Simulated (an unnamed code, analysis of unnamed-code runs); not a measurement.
# TaAlO4 (C2/m), nudged elastic band: V_O hop (2.5 Å) (q = +2), part 2 of 4

How high is the barrier when O changes place in TaAlO4 (C2/m)? The case: V_O hop (2.5 Å), charge +2, in a cell of 48 host atoms with 1 O taken out.

unnamed code; plane-wave PAW DFT, LDA; nudged elastic band between two relaxed defect structures at fixed charge in a uniform background.

So far: The structure; Relaxation of the start point, charge +2.

## (3) Relaxation of the end point, charge +2

Level of this step: plane-wave PAW DFT, LDA; relaxation of all atoms of a defect supercell at fixed charge in a uniform background (unnamed code).

The end point is relaxed in the same cell and settings, so that the two energies compare.

Input file qp2.end/input.yaml:

```yaml
crystal:
  lattice:
    - [-1.95138911, 3.74990733, 6.0985647]
    - [10.10038375, 0.0, 6.1005977]
    - [12.05177286, 3.74990733, 0.00203299]
  atoms:
    - { symbol: Ta, position: [0.06302152, 0.16895866, 0.43697848] }
    - { symbol: Ta, position: [0.06302152, 0.16895866, 0.93697848] }
    - { symbol: Ta, position: [0.56302152, 0.66895866, 0.43697848] }
[... 6 atom lines left out ...]
    - { symbol: Al, position: [0.31007227, 0.51089678, 0.68992773] }
[... 2 atom lines left out ...]
    - { symbol: Al, position: [0.18992773, 0.98910322, 0.31007227] }
[... 2 atom lines left out ...]
    - { symbol: Al, position: [0.68992773, 0.48910322, 0.81007227] }
    - { symbol: O, position: [0.27995597, 0.92200693, 0.22004403] }
[... 2 atom lines left out ...]
    - { symbol: O, position: [0.439673, 0.702236, 0.560327] }
[... 5 atom lines left out ...]
    - { symbol: O, position: [0.40410017, 0.46192015, 0.59589983] }
[... 9 atom lines left out ...]
    - { symbol: O, position: [0.80752488, 0.66616639, 0.69247512] }
[... 2 atom lines left out ...]
    - { symbol: O, position: [0.69247512, 0.83383361, 0.30752488] }
[... 4 atom lines left out ...]
    - { symbol: O, position: [0.56023121, 0.29760417, 0.93976879] }
[... 1 atom line left out ...]
    - { symbol: O, position: [0.93976879, 0.20239583, 0.06023121] }
    - { symbol: O, position: [0.93976879, 0.20239583, 0.56023121] }
total_charge: 2
basis:
  ecutwfc: 420
  xc_grid: 2
hamiltonian:
  xc: lda
kpoints:
  mp_grid: { grid: [1, 1, 1] }
scf:
  occupations: { method: fixed }
  max_iter: 80
output:
  forces: true
relax:
  f_tol: 0.02
  max_steps: 70
  random_displacement: { amplitude: 0.03, seed: 5819 }
```

Started as:

```console
$ dft run input.yaml --threads 4 --pin off --max-ram 7536MiB --backend cpu --events-out ev --progress --plain --runs-dir out
```

Numbers of over 12 decimals in the logs are rounded to 6 here.

Output:

```text
[...]
Crystal: 47 atoms, lattice volume = 551.255 Å³
Basis set: ecut = 420 eV, 10815 PW (Γ), exchange–correlation on 100×160×180 points (8 copies of the dense FFT grid, shifted against one another)
Bands: 203, of which v1, the nominal top of the filled ones, is band 156 counted from 1 (155 counted from 0)
Symmetry: 1 space group operations
k-points: 1
[...]
SCF iter   1: F=—  HF=-98855.573725 eV  |F-HF|=—  |Δ(HF+E_count)|=         —  Δρ=1.94e-2  dr2=8.00e0  ethr=1.77e-3  ⟨swp⟩=6.0  Hψ=739  notcnv=0  defer=43
[...]
SCF iter  27: F=-98853.173608 eV  HF=-98853.173609 eV  |F-HF|=5.25e-7  |Δ(HF+E_count)|=   2.13e-7  Δρ=6.50e-6  dr2=5.86e-7  ethr=3.21e-9  ⟨swp⟩=3.0  Hψ=433  notcnv=0
SCF 1 converged in 27 iterations: F = -98853.173608 eV  dr2 = 5.86e-7
[...]
--- Relaxed structure (14 steps of the walk, 12 accepted, 0 SCFs on fresh bases) ---
  F+E_penalty+E_count = -98856.14724858 eV   max|allowed force component| = 5.860e-3 eV/Å
  atoms:
    - { symbol: Ta, position: [0.061615, 0.172599, 0.438087] }
    - { symbol: Ta, position: [0.070255, 0.160718, 0.939617] }
    - { symbol: Ta, position: [0.548802, 0.677793, 0.425086] }
    [... 6 atoms left out ...]
    - { symbol: Al, position: [0.315151, 0.504123, 0.694781] }
    [... 5 atoms left out ...]
    - { symbol: Al, position: [0.692855, 0.502425, 0.816708] }
    - { symbol: O, position: [0.292999, 0.935116, 0.196579] }
    [... 2 atoms left out ...]
    - { symbol: O, position: [0.499423, 0.651651, 0.592715] }
    [... 5 atoms left out ...]
    - { symbol: O, position: [0.413104, 0.458049, 0.600549] }
    [... 9 atoms left out ...]
    - { symbol: O, position: [0.819119, 0.662626, 0.696202] }
    [... 2 atoms left out ...]
    - { symbol: O, position: [0.727053, 0.787860, 0.350457] }
    [... 4 atoms left out ...]
    - { symbol: O, position: [0.554277, 0.280148, 0.952798] }
    [... 1 atom left out ...]
    - { symbol: O, position: [0.927316, 0.226801, 0.027901] }
    [... 1 atom left out ...]
[key lines of the parts left out:]
SCF converged after 6 iterations
Free energy (F): -98856.147249 eV
Fermi energy:    6.601237 eV
```

Elapsed: 34 s, on 4 threads of Arm Neoverse V2, shared host; peak memory 0.67 GiB; 2.1 min of CPU time.

Step by step:

```
step  energy less that of the first step (eV)  largest force component (eV/Å)
   1                                   0.0000                          3.9628
   2                                  -2.0930                          2.4335
   3                                  -2.5623                          1.3374
   4                                  -2.8826                          0.4293
   5                                  -2.8586                          0.3955
   6                                  -2.9433                          0.1757
   7                                  -2.9473                          0.1060
   8                                  -2.9511                          0.0937
   9                                  -2.9539                          0.0738
  10                                  -2.9638                          0.0878
  11                                  -2.9008                          1.1535
  12                                  -2.9722                          0.0469
  13                                  -2.9734                          0.0262
  14                                  -2.9736                          0.0059
```

Relaxation steps 5, 11 were tried and not accepted.

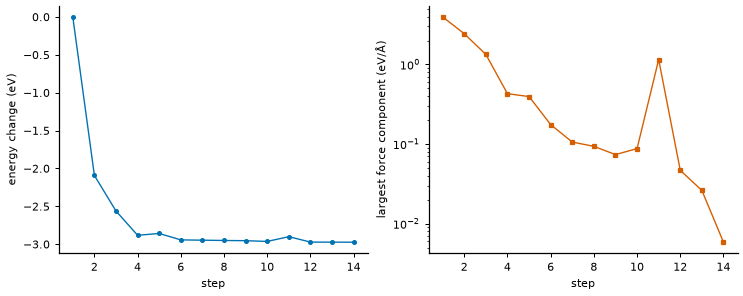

Energy and largest force along the relaxation.

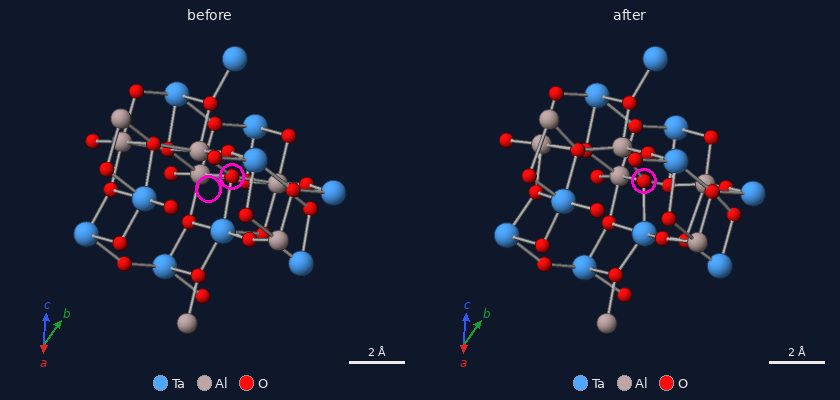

Before and after: the atoms that start within 5 Å of the centre. O20, which moves most, is ringed if it is among them. A ring with no atom in it marks the middle of the ideal hop.

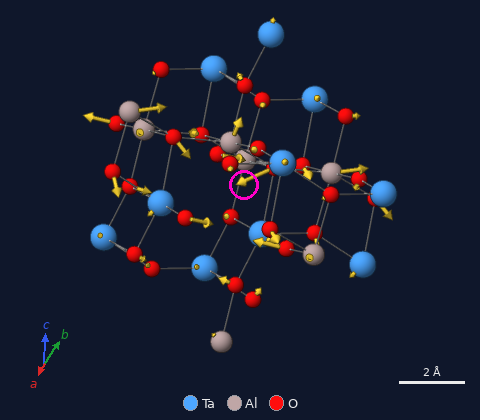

Displacements in the relaxation from the typed sites near the centre, exaggerated, the mean shift taken out; the longest in the cell stands for 0.42 Å. A ring marks the middle of the ideal hop wherever no atom is near it.

The atoms that moved most (Å, from the sites as typed, ahead of the random displacement, the mean shift of all atoms taken out):

```
atom      dx      dy      dz  length
 O20  -0.240   0.345   0.056   0.424
Al13   0.124  -0.276   0.047   0.306
 O39  -0.017   0.290  -0.069   0.299
 O38   0.017  -0.290  -0.031   0.293
 O17  -0.179  -0.040   0.160   0.243
Al16   0.206   0.035   0.100   0.231
 O41  -0.079   0.003   0.207   0.221
 O46  -0.122  -0.169   0.073   0.220
```

Neighbours of O20 at the end:

```
atom  distance (Å)
Al16         1.785
 Ta3         1.960
Al10         2.049
 O26         2.422
 O44         2.526
Al13         2.610
 O36         2.669
 O41         2.755
 O17         2.757
```

This step gave:

- free energy: -98856.1472 eV
- largest move from the ideal geometry of this structure, a common shift of the far atoms taken out: 0.4431 Å

The relaxation gained 2.974 eV and ended with a largest force component of 0.0059 eV/Å. The end lies 1.141 eV above the start.

[end of part 2 of 4]

[Logs are printed without paths, hosts, clocks, repeated set-up lines and the standing remarks that a program may print on its own settings, such as how far it seeks lower states.]

[Hosts, paths, dates, database ids (printed as entryN), source tags and the programs' standing remarks are cut or masked in the printed files.]
